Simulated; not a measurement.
# ZnAu (Pm-3m): heat capacity C_V against temperature, fitted and tested on a withheld row

System: ZnAu (Pm-3m), 1 Zn and 1 Au in the cell. Cell as run: a = 3.128, b = 3.128, c = 3.128 Å, angles 90.0, 90.0, 90.0°, 2 atoms. From the study “Lattice dynamics of ZnAu (Pm-3m)”.

Method: DFT PBEsol, scalar-relativistic, plane waves, PAW; PAW set soft_1. Settings shared by all rows: cutoff 420 eV, 16×16×16 k-mesh, 4×4×4 q-mesh, Methfessel-Paxton occupations, smearing width 0.2 eV, PAW set soft 1. The program's warnings: eigensolver not converged and vibrations at or below zero. No mode is imaginary at the 10 irreducible wavevectors solved, but between them the interpolated path dips to 3.1i cm⁻¹, so stability is not settled. The phonon runs are without spin polarisation, although the cell has an odd electron count. Spin-orbit coupling is left out, which can matter for the heavy elements here. A phonon run warned that its eigensolver left some bands unconverged in a pass. These are harmonic frequencies at zero temperature: anharmonic shifts, linewidths and thermal expansion are left out.

Harmonic thermodynamic functions per atom, from the density of states. Interpolated from a 4×4×4 q mesh.

The table, with one value held back:

```tsv
temperature (K)	heat capacity C_V (J/mol-atom/K)
0	0.00
50	13.36
100	20.32
200	23.59
300	?
400	24.59
500	24.71
600	24.78
700	24.82
800	24.85
900	24.87
1000	24.88
```

**Question.** Fit the rows given and predict the heat capacity C_V at temperature = 300 K.

**Law.** At high temperature the harmonic heat capacity approaches 3R as C_V = 3R (1 − Θ²/20T² + b/T⁴), a parabola in 1/T², with Θ the second-moment Debye temperature. Only rows above 0.85 × 3R are used. In symbols, C_V = c0 + c1 w + c2 w², w = 10⁴/T², with heat capacity C_V in J/mol-atom/K.

**Fit.** Least squares on 8 rows gives c0 = 24.9369, c1 = -5.6509 and c2 = 1.0539.

```tsv
temperature (K)	w	computed	fit	computed − fit
200	0.25	23.59	23.590	0.000
400	0.0625	24.59	24.588	0.002
500	0.04	24.71	24.713	-0.003
600	0.027778	24.78	24.781	-0.001
700	0.020408	24.82	24.822	-0.002
800	0.015625	24.85	24.849	0.001
900	0.012346	24.87	24.867	0.003
1000	0.01	24.88	24.880	0.000
```

The intercept, 24.94, stands against 3R = 24.94 J/(mol K). From the linear term, Θ = √(−20 × 10⁴ c1 / c0) = 213 K.

**Prediction.** At temperature = 300 K, w = 0.11111, so the law predicts 24.322 J/mol-atom/K. The computed value is 24.32 J/mol-atom/K, within one unit of its last digit of the prediction. The row lies between fitted rows, so this is an interpolation. The miss is of the size of the rounding of the printed values.

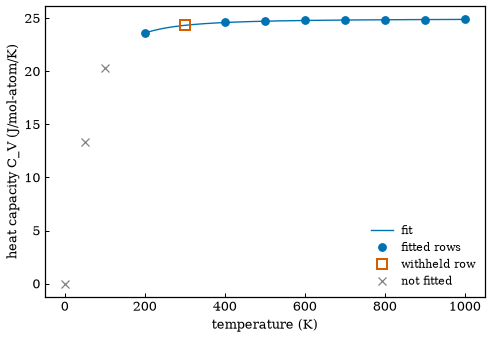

The rows, the fitted law and the withheld row.

The run (DFPT phonons, PBEsol, ZnAu, 2 atoms, k-mesh 16×16×16, cutoff 420 eV, q-mesh 4×4×4) took 8.6 min on 4 threads of Arm Neoverse V2, shared host.

[Logs are printed without paths, hosts, clocks, repeated set-up lines and the standing remarks that a program may print on its own settings, such as how far it seeks lower states.]

[Hosts, paths, dates, database ids (printed as entryN), source tags and the programs' standing remarks are cut or masked in the printed files.]
